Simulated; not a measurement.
# BH3Cl (doublet): one geometry, many settings at distance B1–H4 along a hydrogen transfer = 1.826 Å

What do other methods and options give for BH3Cl (doublet) at this geometry, and how long do they take?

Computed with an electronic-structure code, Gaussian basis. Level: the settings change from run to run.

7 further runs of the same task are left out: 1 for a known fault of the program, 6 that didn't finish.

**1. The system**

The geometry derives from fragments relaxed apart (PBE0/def2-TZVP) and kept rigid, so it is no stationary point. A hydrogen atom is moved between rigid fragments.

5 atoms, charge 0, spin multiplicity 2.

Atoms are counted from 1 here; the program's logs count them from 0.

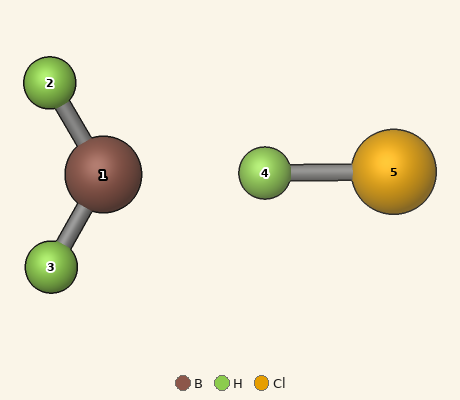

The structure; boron brown, hydrogen green, chlorine amber; atoms are numbered from 1 in the order of the file.

**2. BCCD on ROHF/STO-3G**

File in.yaml:

```yaml
crystal:
  periodic: [false, false, false]
  atoms:
    - {symbol: B, position_ang: [-2.373696, 0.000000, 0.000000]}
    - {symbol: H, position_ang: [-2.970429, 1.033571, 0.000000]}
    - {symbol: H, position_ang: [-2.970429, -1.033571, 0.000000]}
    - {symbol: H, position_ang: [-0.547696, 0.000000, 0.000000]}
    - {symbol: Cl, position_ang: [0.908304, 0.000000, 0.000000]}
basis:
  gaussian: {orbitals: STO-3G}
magnetization: {spin_polarized: false, initial_magnetization: 1}
correlation: {method: bccd, electrons: outside_noble_gas, diis_vectors: 4}
scf: {lower_state_search: full}
```

Command:

```sh
$ dft run in.yaml --threads 1 --pin off --events-out ev --progress --plain --max-ram 2393MiB
```

What it wrote, cut to the lines that bear on the results:

```text
Functional definition: HF
  name "HF"
  cite "Fock, Z. Phys. 61, 126 (1930) doi:10.1007/BF01340294"
  parent pbe
[...]
192 factors; integrals over basis functions are off by at most 2.7e-5 eV
[...]
mean field -13076.19856524 eV, -480.5414339069 hartree, gradient 9.1e-7 eV, S^2 0.750000; 7 other end points of the search recorded, 0 dependent functions left out
determinant -13076.19856524 eV, -480.5414339069 hartree, with singles and doubles -13077.97470118 eV, -480.6067056986 hartree
determinant -13073.45379381 eV, -480.4405654172 hartree, with singles and doubles -13075.60594361 eV, -480.5196554635 hartree
6 core orbitals not correlated: weight in the atoms' cores, before any rotation towards them, 1.000 or more for the frozen orbitals, at most 0.000 for the correlated occupied ones
reference -13076.19856524 eV, -480.5414339069 hartree; 7, 6 occupied and 4, 5 virtual orbitals, 192 factors
second order -1.13519680 eV of doubles, -0.02850346 eV of singles
cycle   1  -1.77988689 eV  change   -3.8e-3 eV  update   6.4e-3
[...]
cycle   8  -1.77474072 eV  change   -1.3e-5 eV  update   1.1e-5
Total energy: -13077.97330596 eV, -480.6066544254 hartree
```

Wall time 0.33 s (1 thread of Arm Neoverse V2, shared host).

From the report: correlation -1.7747 eV; largest double amplitude 0.08.

**3. HF/6-31G***

Changes to in.yaml since step 2:

```diff
@@ -9,5 +9,6 @@
 basis:
-  gaussian: {orbitals: STO-3G}
+  gaussian: {orbitals: "6-31G*"}
 magnetization: {spin_polarized: false, initial_magnetization: 1}
-correlation: {method: bccd, electrons: outside_noble_gas, diis_vectors: 4}
-scf: {lower_state_search: full}
+hamiltonian: {xc: hf}
+accuracy: high
+output: {orbitals: {seedname: orbitals}}
```

Launched as before.

What it wrote:

```text
Functional definition: HF
  name "HF"
  cite "Fock, Z. Phys. 61, 126 (1930) doi:10.1007/BF01340294"
  parent pbe
  exchange = exact_x
  correlation = 0
743 factors; integrals over basis functions are off by at most 3.8e-9 eV
mean field evaluation 1: about -13217.7125 eV, gradient 1.5e1 eV
mean field evaluation 2: about -13217.7310 eV, gradient 1.5e1 eV
mean field evaluation 4: about -13219.0874 eV, gradient 1.8e0 eV
mean field evaluation 8: about -13219.1241 eV, gradient 1.6e-1 eV
mean field evaluation 16: about -13173.2686 eV, gradient 5.2e1 eV
mean field -13219.12452712 eV, -485.7938661272 hartree, gradient 4.3e-8 eV, S^2 0.750000; 0 other end points of the search recorded, 0 dependent functions left out
reference -13219.12452712 eV, -485.7938661272 hartree; 13, 12 occupied and 27, 28 virtual orbitals, 743 factors
Total energy: -13219.12452712 eV, -485.7938661272 hartree
```

Run time: 0.33 s. Hardware: 1 thread of Arm Neoverse V2, shared host.

**4. MP2 on ROHF/def2-mTZVP**

Changes to in.yaml since step 3:

```diff
@@ -9,6 +9,5 @@
 basis:
-  gaussian: {orbitals: "6-31G*"}
+  gaussian: {orbitals: def2-mTZVP}
 magnetization: {spin_polarized: false, initial_magnetization: 1}
-hamiltonian: {xc: hf}
-accuracy: high
-output: {orbitals: {seedname: orbitals}}
+hamiltonian: {pseudopotentials: {relativity: none}}
+correlation: {method: mp2, electrons: outside_noble_gas}
```

The command is unchanged.

What it wrote:

```text
Functional definition: HF
  name "HF"
  cite "Fock, Z. Phys. 61, 126 (1930) doi:10.1007/BF01340294"
  parent pbe
  exchange = exact_x
  correlation = 0
469 factors; integrals over basis functions are off by at most 9.7e-4 eV
mean field evaluation 1: about -13218.7469 eV, gradient 1.4e1 eV
mean field evaluation 2: about -13218.7451 eV, gradient 1.4e1 eV
mean field evaluation 4: about -13219.9977 eV, gradient 1.9e0 eV
mean field evaluation 8: about -13220.0330 eV, gradient 6.3e-4 eV
mean field -13220.03300486 eV, -485.8272520686 hartree, gradient 1.4e-6 eV, S^2 0.750000; 0 other end points of the search recorded, 0 dependent functions left out
mean field evaluation 16: about -13220.0757 eV, gradient 1.8e0 eV
6 core orbitals not correlated: weight in the atoms' cores, before any rotation towards them, 1.000 or more for the frozen orbitals, at most 0.000 for the correlated occupied ones
reference -13220.03300486 eV, -485.8272520686 hartree; 7, 6 occupied and 37, 38 virtual orbitals, 469 factors
second order -5.72036172 eV of doubles, -0.04267851 eV of singles
Total energy: -13225.79604509 eV, -486.0390398906 hartree
```

It took 0.36 s on 1 thread of Arm Neoverse V2, shared host.

**5. CASSCF(1,8)/cc-pVDZ**

Changes to in.yaml since step 4:

```diff
@@ -9,5 +9,6 @@
 basis:
-  gaussian: {orbitals: def2-mTZVP}
+  gaussian: {orbitals: cc-pVDZ}
 magnetization: {spin_polarized: false, initial_magnetization: 1}
-hamiltonian: {pseudopotentials: {relativity: none}}
-correlation: {method: mp2, electrons: outside_noble_gas}
+correlation: {active_space: {window: {electrons: 1, orbitals: 8}, states: [{multiplicity: 2, weights: [1, 1, 1, 1]}], root: 3}}
+accuracy: high
+output: {forces: true}
```

The command is unchanged.

What it wrote, cut to the lines that bear on the results:

```text
Functional definition: HF
  name "HF"
  cite "Fock, Z. Phys. 61, 126 (1930) doi:10.1007/BF01340294"
  parent pbe
[...]
982 factors; integrals over basis functions are off by at most 3.9e-9 eV
[...]
mean field -13220.00053848 eV, -485.8260589510 hartree, gradient 3.1e-8 eV, S^2 0.750000; 0 other end points of the search recorded, 0 dependent functions left out
reference -13220.00053848 eV, -485.8260589510 hartree; 13, 12 occupied and 34, 35 virtual orbitals, 982 factors
state -13219.83192460 eV, -485.8198625050 hartree
state -13217.60378248 eV, -485.7379797925 hartree
state -13210.63884479 eV, -485.4820230534 hartree
state -13210.47090361 eV, -485.4758513289 hartree
[...]
Total energy: -13210.47090361 eV, -485.4758513289 hartree
Atom 0 at    -2.373696     0.000000     0.000000 Å, force     0.288876     0.000000    -0.000000 eV/Å
Atom 1 at    -2.970429     1.033571     0.000000 Å, force    -0.277738     1.536408     0.000000 eV/Å
Atom 2 at    -2.970429    -1.033571     0.000000 Å, force    -0.277738    -1.536408     0.000000 eV/Å
Atom 3 at    -0.547696     0.000000     0.000000 Å, force     4.104182    -0.000000     0.000000 eV/Å
Atom 4 at     0.908304     0.000000     0.000000 Å, force    -3.837581     0.000000     0.000000 eV/Å
Dipole moment:    -0.069203     0.000000    -0.000000 e Å
```

Wall time 2.4 s (1 thread of Arm Neoverse V2, shared host).

From the report: 8 determinants; active occupations (of the averaged states) 0.25, 0.25, 0.25, 0.25, 0.00, 0.00, 0.00, 0.00.

**6. BCCD(T) on ROHF/6-31G***

Changes to in.yaml since step 5:

```diff
@@ -9,6 +9,6 @@
 basis:
-  gaussian: {orbitals: cc-pVDZ}
+  gaussian: {orbitals: "6-31G*"}
 magnetization: {spin_polarized: false, initial_magnetization: 1}
-correlation: {active_space: {window: {electrons: 1, orbitals: 8}, states: [{multiplicity: 2, weights: [1, 1, 1, 1]}], root: 3}}
-accuracy: high
+correlation: {method: bccd_t, electrons: valence}
+scf: {lower_state_search: off}
 output: {forces: true}
```

Launched as before.

What it wrote, cut to the lines that bear on the results:

```text
Functional definition: HF
  name "HF"
  cite "Fock, Z. Phys. 61, 126 (1930) doi:10.1007/BF01340294"
  parent pbe
[...]
399 factors; integrals over basis functions are off by at most 1.0e-3 eV
[...]
mean field -13219.12449290 eV, -485.7938648696 hartree, gradient 5.3e-6 eV, S^2 0.750000; 0 other end points of the search recorded, 0 dependent functions left out
6 core orbitals not correlated: weight in the atoms' cores, before any rotation towards them, 1.000 or more for the frozen orbitals, at most 0.000 for the correlated occupied ones
reference -13219.12449290 eV, -485.7938648696 hartree; 7, 6 occupied and 27, 28 virtual orbitals, 399 factors
second order -5.34021415 eV of doubles, -0.04458329 eV of singles
cycle   1  -6.04762524 eV  change   -6.6e-1 eV  update   5.7e-2
[...]
cycle  13  -6.27800124 eV  change   -1.3e-6 eV  update   8.7e-7
perturbative correction -0.12282641 eV, -0.0045137875 hartree
[...]
Total energy: -13225.52532055 eV, -486.0290909473 hartree
Atom 0 at    -2.373696     0.000000     0.000000 Å, force    -0.501911     0.000000     0.000000 eV/Å
Atom 1 at    -2.970429     1.033571     0.000000 Å, force     0.398941     0.274181     0.000000 eV/Å
Atom 2 at    -2.970429    -1.033571     0.000000 Å, force     0.398941    -0.274181    -0.000000 eV/Å
Atom 3 at    -0.547696     0.000000     0.000000 Å, force     1.198931    -0.000000    -0.000000 eV/Å
Atom 4 at     0.908304     0.000000     0.000000 Å, force    -1.494902    -0.000000     0.000000 eV/Å
Dipole moment:    -0.654340     0.000000    -0.000000 e Å
Checks for a lower state left out: starts, cluster_reference, orbital_swaps, neighbouring_geometries, increment
```

Wall time 2.9 s (1 thread of Arm Neoverse V2, shared host).

From the report: correlation -6.4008 eV; largest double amplitude 0.06.

**7. CCSD on ROHF/6-31G***

Changes to in.yaml since step 6:

```diff
@@ -11,4 +11,3 @@
 magnetization: {spin_polarized: false, initial_magnetization: 1}
-correlation: {method: bccd_t, electrons: valence}
-scf: {lower_state_search: off}
+correlation: {method: ccsd, electrons: all, diis_vectors: 2}
 output: {forces: true}
```

Same command.

What it wrote, cut to the lines that bear on the results:

```text
Functional definition: HF
  name "HF"
  cite "Fock, Z. Phys. 61, 126 (1930) doi:10.1007/BF01340294"
  parent pbe
[...]
399 factors; integrals over basis functions are off by at most 1.0e-3 eV
[...]
mean field -13219.12449290 eV, -485.7938648696 hartree, gradient 5.3e-6 eV, S^2 0.750000; 1 other end points of the search recorded, 0 dependent functions left out
determinant -13219.12449290 eV, -485.7938648696 hartree, with singles and doubles -13225.76337586 eV, -486.0378393184 hartree
determinant -13216.81878227 eV, -485.7091315669 hartree, with singles and doubles -13223.79835239 eV, -485.9656260380 hartree
reference -13219.12449290 eV, -485.7938648696 hartree; 13, 12 occupied and 27, 28 virtual orbitals, 399 factors
second order -5.72187398 eV of doubles, -0.04484120 eV of singles
cycle   1  -6.63877991 eV  change    1.0e-4 eV  update   6.2e-4
[...]
cycle  10  -6.63891553 eV  change    5.5e-7 eV  update   1.2e-6
[...]
Total energy: -13225.76340843 eV, -486.0378405155 hartree
Atom 0 at    -2.373696     0.000000     0.000000 Å, force    -0.567231     0.000000    -0.000000 eV/Å
Atom 1 at    -2.970429     1.033571     0.000000 Å, force     0.417388     0.244215    -0.000000 eV/Å
Atom 2 at    -2.970429    -1.033571     0.000000 Å, force     0.417388    -0.244215     0.000000 eV/Å
Atom 3 at    -0.547696     0.000000     0.000000 Å, force     1.306843    -0.000000     0.000000 eV/Å
Atom 4 at     0.908304     0.000000     0.000000 Å, force    -1.574389     0.000000     0.000000 eV/Å
Dipole moment:    -0.658562    -0.000000     0.000000 e Å
```

Wall time 6 s (1 thread of Arm Neoverse V2, shared host).

From the report: correlation -6.6389 eV; T1 0.012; largest double amplitude 0.06.

**8. CCSD(T) on UHF/cc-pVDZ**

Changes to in.yaml since step 7:

```diff
@@ -9,5 +9,5 @@
 basis:
-  gaussian: {orbitals: "6-31G*"}
-magnetization: {spin_polarized: false, initial_magnetization: 1}
-correlation: {method: ccsd, electrons: all, diis_vectors: 2}
+  gaussian: {orbitals: cc-pVDZ}
+magnetization: {spin_polarized: true, initial_magnetization: 1}
+correlation: {method: ccsd_t, electrons: all, diis_vectors: 1}
 output: {forces: true}
```

Same command.

What it wrote, cut to the lines that bear on the results:

```text
Functional definition: HF
  name "HF"
  cite "Fock, Z. Phys. 61, 126 (1930) doi:10.1007/BF01340294"
  parent pbe
[...]
456 factors; integrals over basis functions are off by at most 1.9e-3 eV
[...]
mean field -13220.10432466 eV, -485.8298730227 hartree, gradient 6.8e-6 eV, S^2 0.769434; 1 other end points of the search recorded, 0 dependent functions left out
determinant -13220.10432466 eV, -485.8298730227 hartree, with singles and doubles -13227.25481808 eV, -486.0926488089 hartree
determinant -13217.88004602 eV, -485.7481322902 hartree, with singles and doubles -13225.27452544 eV, -486.0198743969 hartree
reference -13220.10432466 eV, -485.8298730227 hartree; 13, 12 occupied and 34, 35 virtual orbitals, 456 factors
second order -6.18625899 eV of doubles, -0.00000000 eV of singles
cycle   1  -7.15050876 eV  change   -1.5e-5 eV  update   4.4e-4
[...]
cycle  16  -7.15064018 eV  change   -3.0e-7 eV  update   1.1e-6
perturbative correction -0.12929017 eV, -0.0047513259 hartree
[...]
Total energy: -13227.38425500 eV, -486.0974055283 hartree
Atom 0 at    -2.373696     0.000000     0.000000 Å, force    -0.159664    -0.000000    -0.000000 eV/Å
Atom 1 at    -2.970429     1.033571     0.000000 Å, force     0.259150     0.524804    -0.000000 eV/Å
Atom 2 at    -2.970429    -1.033571     0.000000 Å, force     0.259150    -0.524804     0.000000 eV/Å
Atom 3 at    -0.547696     0.000000     0.000000 Å, force     1.393467    -0.000000    -0.000000 eV/Å
Atom 4 at     0.908304     0.000000     0.000000 Å, force    -1.752102    -0.000000     0.000000 eV/Å
Dipole moment:    -0.601572    -0.000000     0.000000 e Å
```

Wall time 19 s (1 thread of Arm Neoverse V2, shared host).

From the report: ⟨S²⟩ of the determinant 0.769 (pure doublet: 0.75); correlation -7.2799 eV; T1 0.008; largest double amplitude 0.05.

**9. CCSDT on ROHF/6-31G**

Changes to in.yaml since step 8:

```diff
@@ -9,5 +9,5 @@
 basis:
-  gaussian: {orbitals: cc-pVDZ}
-magnetization: {spin_polarized: true, initial_magnetization: 1}
-correlation: {method: ccsd_t, electrons: all, diis_vectors: 1}
+  gaussian: {orbitals: 6-31G}
+magnetization: {spin_polarized: false, initial_magnetization: 1}
+correlation: {method: ccsdt, electrons: all}
 output: {forces: true}
```

Launched as before.

What it wrote, cut to the lines that bear on the results:

```text
Functional definition: HF
  name "HF"
  cite "Fock, Z. Phys. 61, 126 (1930) doi:10.1007/BF01340294"
  parent pbe
[...]
586 factors; integrals over basis functions are off by at most 2.3e-7 eV
[...]
mean field -13218.45194088 eV, -485.7691490389 hartree, gradient 1.7e-6 eV, S^2 0.750000; 7 other end points of the search recorded, 0 dependent functions left out
[...]
determinant -13218.45194088 eV, -485.7691490389 hartree, with singles and doubles -13221.81647817 eV, -485.8927935036 hartree
determinant -13216.21324201 eV, -485.6868783728 hartree, with singles and doubles -13219.90498965 eV, -485.8225475962 hartree
determinant -13215.00875067 eV, -485.6426141323 hartree, with singles and doubles -13218.21474555 eV, -485.7604322711 hartree
determinant -13214.99644210 eV, -485.6421618008 hartree, with singles and doubles -13218.20060030 eV, -485.7599124430 hartree
reference -13218.45194088 eV, -485.7691490389 hartree; 13, 12 occupied and 15, 16 virtual orbitals, 586 factors
second order -2.66905778 eV of doubles, -0.03542241 eV of singles
cycle   1  -3.14220859 eV  change   -4.4e-1 eV  update   6.1e-2
[...]
cycle  15  -3.42318197 eV  change   -8.6e-7 eV  update   9.1e-7
[...]
Total energy: -13221.87512285 eV, -485.8949486560 hartree
Atom 0 at    -2.373696     0.000000     0.000000 Å, force    -0.302509     0.000000    -0.000000 eV/Å
Atom 1 at    -2.970429     1.033571     0.000000 Å, force     0.295904     0.442490    -0.000000 eV/Å
Atom 2 at    -2.970429    -1.033571     0.000000 Å, force     0.295904    -0.442490     0.000000 eV/Å
Atom 3 at    -0.547696     0.000000     0.000000 Å, force     0.225470    -0.000000     0.000000 eV/Å
Atom 4 at     0.908304     0.000000     0.000000 Å, force    -0.514768    -0.000000    -0.000000 eV/Å
Dipole moment:    -0.682849    -0.000000     0.000000 e Å
```

Run time: 98 s. Hardware: 1 thread of Arm Neoverse V2, shared host; peak memory 1.6 GiB.

From the report: correlation -3.4232 eV; T1 0.012; largest double amplitude 0.07.

**10. The runs in one table**

```csv
level,correlated,functions,energy (eV),time
BCCD on ROHF/STO-3G,outside noble gas,17,-13077.9733,0.33 s
HF/6-31G*,,40,-13219.1245,0.33 s
MP2 on ROHF/def2-mTZVP,outside noble gas,50,-13225.7960,0.36 s
"CASSCF(1,8)/cc-pVDZ (excited root 3 of an average)",,47,-13210.4709,2.4 s
BCCD(T) on ROHF/6-31G*,valence,40,-13225.5253,2.9 s
CCSD on ROHF/6-31G*,all,40,-13225.7634,6 s
CCSD(T) on UHF/cc-pVDZ,all,47,-13227.3843,19 s
CCSDT on ROHF/6-31G,all,28,-13221.8751,98 s
```

**11. Results**

```
quantity                        value
    runs                            8
quickest  BCCD on ROHF/STO-3G, 0.33 s
 slowest    CCSDT on ROHF/6-31G, 98 s
```

**Reading.** Total energies in different bases, with other cores or another treatment of relativity can't be set against each other. CCSDT on ROHF/6-31G took 296 times as long as BCCD on ROHF/STO-3G; the jobs differ in more than the method.
